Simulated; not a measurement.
**Field-gradient calculation, with input and output: Ti5Si3**

The run: field-gradient calculation of Ti5Si3 (P6₃/mcm, 16 atoms in the cell). Method and program: DFT, PBE, plane waves, PAW, Ueff = 40 eV on Ti d, no spin polarisation.

The structure derives from an entry of the Crystallography Open Database. Some settings of this run were made unusual or wrong on purpose. Figures and captions count atoms from 1; the log counts them from 0 in places.

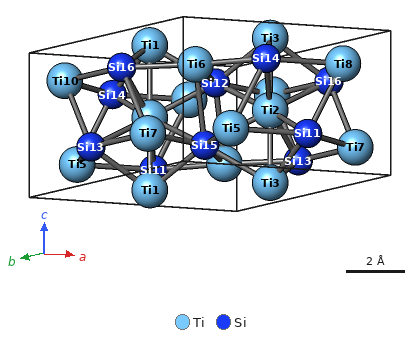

**Figure 1.** The input geometry (ball-and-stick view of the cell of the calculation, seen at an oblique angle; atoms are numbered from 1 in the order of the input).

### Outcome

- outcome: converged
- space group (tolerance 0.01 Å): P6₃/mcm (193)
- electrons treated: 144
- free energy: −28555.6259 eV
- Fermi energy: 19.684 eV
- pressure: 162.36 GPa
- field gradient V_zz (10²¹ V/m²): Ti −0.50, Ti −0.50, Ti −0.50, Ti −0.50, Ti 2.42, Ti 2.42, Ti 2.42, Ti 2.42 (the first 8 of 16 sites)
- largest force (length of the vector), held atoms and coordinates included: 3.143 eV/Å
- hardware: 1 thread of Intel Xeon (Sapphire Rapids), 64 GiB of memory available, shared host
- wall time: 77 s
- peak memory: 1 GiB

### Diagnosis

The input was spoiled on purpose: an enormous or negative U (`hamiltonian.hubbard`). Such a U drives the occupations to unphysical values. The run converged all the same; its numbers are those of the faulty input and shouldn't be used.

### Input
```yaml
crystal:
  lattice:
    - [7.4650001562, 0.0, 0.0]
    - [-3.7325000781, 6.4648797745, 0.0]
    - [0.0, 0.0, 5.162]
  atoms:
    - { symbol: Ti, position: [0.3333333333, 0.6666666667, 0.0] }
    - { symbol: Ti, position: [0.6666666667, 0.3333333333, 0.5] }
    - { symbol: Ti, position: [0.6666666667, 0.3333333333, 0.0] }
    - { symbol: Ti, position: [0.3333333333, 0.6666666667, 0.5] }
    - { symbol: Ti, position: [0.23, 0.0, 0.25] }
    - { symbol: Ti, position: [0.23, 0.23, 0.75] }
    - { symbol: Ti, position: [0.0, 0.23, 0.25] }
    - { symbol: Ti, position: [0.77, 0.0, 0.75] }
    - { symbol: Ti, position: [0.77, 0.77, 0.25] }
    - { symbol: Ti, position: [0.0, 0.77, 0.75] }
    - { symbol: Si, position: [0.6, 0.0, 0.25] }
    - { symbol: Si, position: [0.6, 0.6, 0.75] }
    - { symbol: Si, position: [0.0, 0.6, 0.25] }
    - { symbol: Si, position: [0.4, 0.0, 0.75] }
    - { symbol: Si, position: [0.4, 0.4, 0.25] }
    - { symbol: Si, position: [0.0, 0.4, 0.75] }
kpoints:
  mp_grid: { grid: [5, 5, 7] }
scf:
  occupations: { method: fermi_dirac, width: 0.05 }
  max_iter: 100
hamiltonian:
  xc: pbe
  pseudopotentials: { kind: paw, frozen_core: stored }
  hubbard: { sites: [{ species: Ti, l: d, u_eff: 40.0 }] }
output:
  forces: true
  stress: true
  populations: true
  efg: { quadrupole_moments_barn: { Ti: 0.247 } }
```

Launched with:
```bash
dft run input.yaml --threads 1 --pin off --max-ram 3072MiB --backend cpu --events-out ev --progress --plain --runs-dir out
```

### The program's output
```
Ti: projections on atomic orbitals take those of the free atom [Ne] 3s2 3p6 3d2 4s2, of charge +0.00 (hamiltonian.pseudopotentials.projection_atoms); the dataset's partial waves leave at most 4.1e-7 of an orbital's norm unspanned inside its sphere
Si: projections on atomic orbitals take those of the free atom [Ne] 3s2 3p2, of charge +0.00 (hamiltonian.pseudopotentials.projection_atoms); the dataset's partial waves leave at most 6.1e-8 of an orbital's norm unspanned inside its sphere
Engine: dft, x86_64-unknown-linux-gnu
Pseudopotentials: kind: paw
Pseudopotential: Ti, paw, valence charge 12, recommended cutoff 420 eV (normal), Ti.paw
Pseudopotential: Si, paw, valence charge 4, recommended cutoff 420 eV (normal), Si.paw
Functional definition: PBE
  parameter kappa = 0.804
  parameter beta = 0.06672455060314922
  exchange = pbe_x(kappa = kappa, mu = beta*pi^2/3)
  correlation = pbe_c(beta = beta)
Crystal: 16 atoms, lattice volume = 249.120 Å³
Basis set: ecut = 420 eV, 4877 PW (Γ), exchange–correlation on 100×100×72 points (8 copies of the dense FFT grid, shifted against one another)
Bands: 88, of which v1, the nominal top of the filled ones, is band 72 counted from 1 (71 counted from 0)
Symmetry: 24 space group operations
Space group: P63/mcm (ITA 193), of the structure as read, at distance tolerance 6.3e-5 Å
k-points: 20 of 175
Non-local potential: Ti, projectors of the file, l = 0: 3, l = 1: 2, l = 2: 3, l = 3: 1
Non-local potential: Si, projectors of the file, l = 0: 2, l = 1: 2, l = 2: 2
PAW form: soft (Blöchl's): semilocal exchange-correlation on the pseudo side does not see the compensation charge
PAW one-centre angular grid: Ti, 590 points (default); XC on 64 Gauss nodes
PAW one-centre angular grid: Si, 110 points (default); XC on 64 Gauss nodes
Initial density: superposition of atomic densities (chi_scale 0.1, normalization cell, long waves of neutral atoms under a Hubbard term (reshape's long-wave potential 0.02 eV rms, cloud 2.71 Å wide))
Initial wavefunctions: pseudopotential atomic-orbital guess
Functional: x = pbe(κ = 0.804, μ = 0.2195149727645171), c = pbe(β = 0.06672455060314922)
SCF iter   1: F=—  HF=-28575.363136 eV  |F-HF|=—  |Δ(HF+E_count)|=         —  Δρ=2.01e-1  dr2=1.86e2  ethr=3.10e-3  ⟨swp⟩=11.6  Hψ=11750  notcnv=0  defer=5
preconditioner: auto → Kerker (q_TF=auto, 2.490 Å⁻¹)  [metal: Δε(μ)=0.045 eV  Ē_g=8.753 eV  σ=0.050 eV  W_gap=0.22  n_scr=58 (ndim 8)  ℏωp=18.8 eV  f_vac=0.000  D(μ)=8.49/eV (n_scr^D=58)]
SCF iter   2: F=—  HF=-28564.037009 eV  |F-HF|=—  |Δ(HF+E_count)|=    1.13e1  Δρ=1.22e-1  dr2=7.30e1  ethr=3.10e-3  ⟨swp⟩=4.7  Hψ=5406  notcnv=0  defer=60
SCF iter   3: F=—  HF=-28555.731610 eV  |F-HF|=—  |Δ(HF+E_count)|=    8.31e0  Δρ=2.98e-2  dr2=1.10e0  ethr=3.10e-3  ⟨swp⟩=9.1  Hψ=6848  notcnv=0  defer=67
SCF iter   4: F=—  HF=-28555.784615 eV  |F-HF|=—  |Δ(HF+E_count)|=   5.30e-2  Δρ=1.07e-2  dr2=4.90e-1  ethr=7.62e-4  ⟨swp⟩=5.8  Hψ=5278  notcnv=0  defer=68
SCF iter   5: F=—  HF=-28555.628758 eV  |F-HF|=—  |Δ(HF+E_count)|=   1.56e-1  Δρ=2.15e-3  dr2=9.14e-3  ethr=3.40e-4  ⟨swp⟩=6.5  Hψ=4286  notcnv=0  defer=65
SCF iter   6: F=—  HF=-28555.625899 eV  |F-HF|=—  |Δ(HF+E_count)|=   2.86e-3  Δρ=3.89e-4  dr2=2.14e-4  ethr=6.35e-6  ⟨swp⟩=4.2  Hψ=4129  notcnv=0  defer=64
SCF iter   7: F=—  HF=-28555.625874 eV  |F-HF|=—  |Δ(HF+E_count)|=   2.46e-5  Δρ=9.49e-5  dr2=2.52e-5  ethr=1.49e-7  ⟨swp⟩=2.4  Hψ=3248  notcnv=0  defer=64
SCF iter   8: F=—  HF=-28555.625856 eV  |F-HF|=—  |Δ(HF+E_count)|=   1.78e-5  Δρ=3.69e-5  dr2=4.80e-6  ethr=1.75e-8  ⟨swp⟩=3.1  Hψ=3592  notcnv=0  defer=64
SCF iter   9: F=-28555.625855 eV  HF=-28555.625855 eV  |F-HF|=2.53e-8  |Δ(HF+E_count)|=   1.26e-6  Δρ=3.46e-6  dr2=3.92e-8  ethr=6.94e-11  ⟨swp⟩=24.1  Hψ=16623  notcnv=0
SCF 1 converged in 9 iterations: F = -28555.625855 eV  dr2 = 3.92e-8
  greatest PAW one-centre occupation: 1.000 electrons in one spin orbital (limit 2), on the Ti atom at site 9 (counted from 0), in its partial waves of l = 0
```

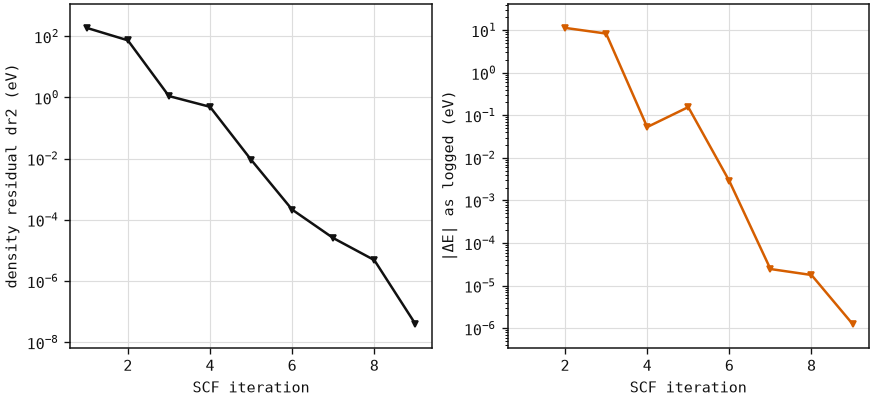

**Figure 2.** Convergence of the self-consistent field: density residual dr2 and size of the energy change against the SCF iteration. The residual falls at every step.

```
SCF converged after 9 iterations
Free energy (F): -28555.625855 eV
Harris-Foulkes:  -28555.625855 eV  (|F-HF|=2.53e-8)
Internal energy: -28555.539969 eV  (E = F + TS)
E sigma→0 (E₀):  -28555.582912 eV
Entropy (-TS):   -0.085886 eV (-5.368 meV/atom)
Fermi energy:    19.684344 eV
--- Per-component energies (eV) ---
  E_band       = -1805.194610
  E_kinetic    = 2997.711334
  E_local      = -8200.681794  (includes V_loc(G=0)·N_el)
  E_nonlocal   = 140.474993
  E_hartree    = 3162.338993
  E_xc         = -1342.125901
  E_vxc        = -1544.786677  (∫ρ·V_xc dr)
  E_hubbard    = 17.617219  (on-site DFT+U / exact-exchange correction)
  E_vhub       = 17.385143  (the Hubbard potential's part of the band-sum identity)
  E_paw        = -13440.832132  (= ΣΔE_a)
  E_vpaw       = -1539.987271  (= ΣTr[D̂ρ^β])
  E_aug_tail   = 0.001214  (compensation charges beyond the density's cutoff)
  E_ewald      = -11890.043895
  E_smearing   = -0.085886  (= −TS)
  E_closure    = -0.000000  (closes the sum)
  Σ components = -28555.625855   (vs F -28555.625855, Δ=0.00e0)
--- Forces (eV/Å), atoms counted from 1 ---
  atom   1  Ti    -0.00000000     0.00000000     0.00000000
  atom   2  Ti    -0.00000000     0.00000000     0.00000000
  atom   3  Ti     0.00000000     0.00000000     0.00000000
  atom   4  Ti     0.00000000     0.00000000     0.00000000
  atom   5  Ti     3.14327358     0.00000000     0.00000000
  atom   6  Ti     1.57163679     2.72215477     0.00000000
  atom   7  Ti    -1.57163679     2.72215477     0.00000000
  atom   8  Ti    -3.14327358     0.00000000     0.00000000
  atom   9  Ti    -1.57163679    -2.72215477     0.00000000
  atom  10  Ti     1.57163679    -2.72215477     0.00000000
  atom  11  Si    -0.62006888     0.00000000     0.00000000
  atom  12  Si    -0.31003444    -0.53699541     0.00000000
  atom  13  Si     0.31003444    -0.53699541     0.00000000
  atom  14  Si     0.62006888     0.00000000     0.00000000
  atom  15  Si     0.31003444     0.53699541     0.00000000
  atom  16  Si    -0.31003444     0.53699541     0.00000000
  max |Σ_I F_I| component: 3.33e-16 eV/Å
--- Stress (GPa, compression-positive) ---
      155.468660       0.000000       0.000000
        0.000000     155.468660       0.000000
        0.000000       0.000000     176.152628
  P = ⅓ Tr σ = 162.3633 GPa (1623.633 kbar)
--- PAW observables at the nuclei: V_zz in 10²¹ V/m², potentials from the cell's mean, atoms counted from 1 ---
  atom   1  Ti V_zz =    -0.500487   η = 0.0000   by run symmetry: allowed   C_q = -2.9891 MHz
            electrostatic potential = -2524.918709 V   contact ρ = none
  atom   2  Ti V_zz =    -0.500487   η = 0.0000   by run symmetry: allowed   C_q = -2.9891 MHz
            electrostatic potential = -2524.918709 V   contact ρ = none
  atom   3  Ti V_zz =    -0.500487   η = 0.0000   by run symmetry: allowed   C_q = -2.9891 MHz
            electrostatic potential = -2524.918709 V   contact ρ = none
  atom   4  Ti V_zz =    -0.500487   η = 0.0000   by run symmetry: allowed   C_q = -2.9891 MHz
            electrostatic potential = -2524.918709 V   contact ρ = none
  atom   5  Ti V_zz =    +2.417993   η = 0.4198   by run symmetry: allowed   C_q = +14.4413 MHz
            electrostatic potential = -2525.311356 V   contact ρ = none
  atom   6  Ti V_zz =    +2.417993   η = 0.4198   by run symmetry: allowed   C_q = +14.4413 MHz
            electrostatic potential = -2525.311356 V   contact ρ = none
  atom   7  Ti V_zz =    +2.417993   η = 0.4198   by run symmetry: allowed   C_q = +14.4413 MHz
            electrostatic potential = -2525.311356 V   contact ρ = none
  atom   8  Ti V_zz =    +2.417993   η = 0.4198   by run symmetry: allowed   C_q = +14.4413 MHz
            electrostatic potential = -2525.311356 V   contact ρ = none
  atom   9  Ti V_zz =    +2.417993   η = 0.4198   by run symmetry: allowed   C_q = +14.4413 MHz
            electrostatic potential = -2525.311356 V   contact ρ = none
  atom  10  Ti V_zz =    +2.417993   η = 0.4198   by run symmetry: allowed   C_q = +14.4413 MHz
            electrostatic potential = -2525.311356 V   contact ρ = none
  atom  11  Si V_zz =    -0.705058   η = 0.4253   by run symmetry: allowed
            electrostatic potential = -1372.638984 V   contact ρ = none
  atom  12  Si V_zz =    -0.705058   η = 0.4253   by run symmetry: allowed
            electrostatic potential = -1372.638984 V   contact ρ = none
  atom  13  Si V_zz =    -0.705058   η = 0.4253   by run symmetry: allowed
            electrostatic potential = -1372.638984 V   contact ρ = none
  atom  14  Si V_zz =    -0.705058   η = 0.4253   by run symmetry: allowed
            electrostatic potential = -1372.638984 V   contact ρ = none
  atom  15  Si V_zz =    -0.705058   η = 0.4253   by run symmetry: allowed
            electrostatic potential = -1372.638984 V   contact ρ = none
  atom  16  Si V_zz =    -0.705058   η = 0.4253   by run symmetry: allowed
            electrostatic potential = -1372.638984 V   contact ρ = none
--- Band table (eV; the first three rows and the last of 20) ---
  k-point 0: bands = ["-51.9241", "-51.8936", "-51.8078", "-51.7886", "-51.3426", "-51.3181", "-51.3181", "-51.2659", "-51.2659", "-51.2621", "-28.4063", "-28.4044", "-27.7124", "-27.7124", "-27.7074", "-27.7074", "-27.6516", "-27.6515", "-27.6210", "-27.6210", "-27.6207", "-27.6207", "-27.2459", "-27.2381", "-27.2107", "-27.1973", "-27.1973", "-27.1883", "-27.1883", "-27.1839", "-27.1839", "-27.1690", "-27.1186", "-27.1148", "-27.1148", "-27.1062", "-27.1062", "-27.1048", "-27.1048", "-27.0962", "3.7981", "7.2640", "7.2640", "8.1023", "8.1922", "8.1922", "8.4721", "9.4651", "10.5240", "12.2442", "13.3787", "13.3787", "13.3800", "13.3800", "13.7164", "14.0973", "14.0973", "14.5460", "14.5460", "15.0757", "15.0757", "15.2766", "15.2766", "16.5831", "16.6225", "17.1471", "17.4756", "18.9736", "18.9736", "19.0445", "19.1643", "19.9101", "19.9101", "20.0222", "20.2613", "20.2613", "20.5887", "21.2631", "21.2631", "21.4758", "21.4758", "21.9681", "22.2537", "22.2537", "22.7008", "22.8671", "23.3651", "23.7656"]
  k-point 1: bands = ["-51.9296", "-51.9021", "-51.8288", "-51.8122", "-51.3405", "-51.3108", "-51.3108", "-51.2659", "-51.2656", "-51.2656", "-28.3598", "-28.3575", "-27.7059", "-27.7059", "-27.7018", "-27.7018", "-27.6812", "-27.6808", "-27.6240", "-27.6240", "-27.6235", "-27.6235", "-27.2454", "-27.2384", "-27.2136", "-27.2136", "-27.2059", "-27.1936", "-27.1936", "-27.1666", "-27.1666", "-27.1656", "-27.1203", "-27.1160", "-27.1160", "-27.1063", "-27.1063", "-27.1045", "-27.1045", "-27.1022", "3.9236", "7.4028", "7.4028", "8.2198", "8.2960", "8.2960", "8.3185", "8.6202", "11.7421", "11.7794", "12.0537", "12.0537", "12.8521", "12.8521", "13.1889", "14.6401", "14.6401", "15.2760", "15.2760", "15.3603", "15.3603", "15.9717", "15.9717", "16.3708", "17.5190", "17.7259", "17.8099", "18.5413", "19.1146", "19.1146", "19.2876", "19.6026", "19.6026", "20.1594", "20.1645", "20.1645", "20.3430", "20.3780", "20.3780", "22.0636", "22.3247", "22.3247", "22.4519", "22.5823", "22.7032", "22.7032", "23.0948", "23.0948"]
  k-point 2: bands = ["-51.9403", "-51.9202", "-51.8760", "-51.8651", "-51.3327", "-51.2940", "-51.2940", "-51.2778", "-51.2657", "-51.2657", "-28.2354", "-28.2322", "-27.7677", "-27.7667", "-27.6888", "-27.6888", "-27.6869", "-27.6869", "-27.6331", "-27.6331", "-27.6322", "-27.6322", "-27.2442", "-27.2397", "-27.2282", "-27.2282", "-27.2070", "-27.2070", "-27.1913", "-27.1567", "-27.1475", "-27.1475", "-27.1255", "-27.1191", "-27.1191", "-27.1188", "-27.1062", "-27.1062", "-27.1043", "-27.1043", "4.3023", "6.9737", "7.8026", "7.8026", "8.5693", "8.5760", "8.5760", "9.0520", "10.8491", "10.9062", "10.9062", "11.5745", "11.5745", "11.7087", "13.8218", "15.1636", "15.1636", "15.4244", "15.4244", "16.5975", "16.5975", "16.7555", "17.3282", "17.5875", "17.5875", "17.9757", "19.0471", "19.0471", "19.2776", "19.3014", "19.3014", "19.3242", "19.5557", "19.5905", "19.5905", "19.8486", "20.3265", "20.3265", "20.5426", "21.2420", "21.9661", "21.9879", "21.9879", "22.1341", "22.1341", "22.2402", "22.7489", "22.7489"]
  k-point 19: bands = ["-51.9388", "-51.9368", "-51.9176", "-51.9169", "-51.3121", "-51.2912", "-51.2826", "-51.2796", "-51.2791", "-51.2769", "-28.0686", "-28.0683", "-27.9025", "-27.9023", "-27.6676", "-27.6672", "-27.6672", "-27.6647", "-27.6488", "-27.6478", "-27.6476", "-27.6458", "-27.2405", "-27.2383", "-27.2332", "-27.2321", "-27.2254", "-27.2246", "-27.1656", "-27.1404", "-27.1401", "-27.1362", "-27.1357", "-27.1298", "-27.1269", "-27.1267", "-27.1084", "-27.1076", "-27.1066", "-27.1058", "5.8904", "6.1823", "6.7628", "6.9781", "7.0699", "7.8266", "9.6039", "10.3826", "10.9633", "10.9811", "11.6490", "11.7555", "13.0860", "13.1876", "13.7236", "13.8126", "14.4092", "14.7658", "14.9176", "15.5475", "15.6324", "16.1399", "16.2863", "16.9174", "17.8870", "17.9578", "18.2947", "19.2050", "19.3375", "19.7031", "19.7468", "20.2180", "20.3804", "20.3930", "20.8287", "21.0974", "21.2340", "21.3090", "21.5521", "21.9015", "21.9098", "22.1004", "22.3728", "22.6931", "22.7812", "22.9235", "23.0234", "23.3582"]
Occupation matrices written to [file]
--- Löwdin populations: 16 sites ---
  site symbol       q [e]
     0     Ti      9.3301
     1     Ti      9.3301
     2     Ti      9.3301
     3     Ti      9.3301
     4     Ti      9.5077
     5     Ti      9.5077
     6     Ti      9.5077
     7     Ti      9.5077
     8     Ti      9.5077
     9     Ti      9.5077
    10     Si      6.2993
    11     Si      6.2993
    12     Si      6.2993
    13     Si      6.2993
    14     Si      6.2993
    15     Si      6.2993
  spilling = 0.082205 (of n_electrons = 144.000000)
```

### File populations.tsv
```
# site	symbol	l	j	q
# orbitals = lowdin
# n_electrons = 144.000000
# spilling = 0.082205
# projection_atom_Ti: [Ne] 3s2 3p6 3d2 4s2
# projection_atom_Si: [Ne] 3s2 3p2
0	Ti	0_3S	-	1.900674
0	Ti	0_4S	-	1.318896
0	Ti	1_3P	-	5.984028
0	Ti	2_3D	-	0.126475
1	Ti	0_3S	-	1.900674
1	Ti	0_4S	-	1.318896
1	Ti	1_3P	-	5.984028
1	Ti	2_3D	-	0.126475
2	Ti	0_3S	-	1.900674
2	Ti	0_4S	-	1.318896
2	Ti	1_3P	-	5.984028
2	Ti	2_3D	-	0.126475
3	Ti	0_3S	-	1.900674
3	Ti	0_4S	-	1.318896
3	Ti	1_3P	-	5.984028
3	Ti	2_3D	-	0.126475
4	Ti	0_3S	-	1.936152
4	Ti	0_4S	-	1.508298
4	Ti	1_3P	-	5.986397
4	Ti	2_3D	-	0.076886
5	Ti	0_3S	-	1.936152
5	Ti	0_4S	-	1.508298
5	Ti	1_3P	-	5.986397
5	Ti	2_3D	-	0.076886
6	Ti	0_3S	-	1.936152
6	Ti	0_4S	-	1.508298
6	Ti	1_3P	-	5.986397
6	Ti	2_3D	-	0.076886
7	Ti	0_3S	-	1.936152
7	Ti	0_4S	-	1.508298
7	Ti	1_3P	-	5.986397
7	Ti	2_3D	-	0.076886
8	Ti	0_3S	-	1.936152
8	Ti	0_4S	-	1.508298
8	Ti	1_3P	-	5.986397
8	Ti	2_3D	-	0.076886
9	Ti	0_3S	-	1.936152
9	Ti	0_4S	-	1.508298
9	Ti	1_3P	-	5.986397
9	Ti	2_3D	-	0.076886
10	Si	0_3S	-	1.750907
10	Si	1_3P	-	4.548396
11	Si	0_3S	-	1.750907
11	Si	1_3P	-	4.548396
12	Si	0_3S	-	1.750907
12	Si	1_3P	-	4.548396
13	Si	0_3S	-	1.750907
13	Si	1_3P	-	4.548396
14	Si	0_3S	-	1.750907
14	Si	1_3P	-	4.548396
15	Si	0_3S	-	1.750907
15	Si	1_3P	-	4.548396
```
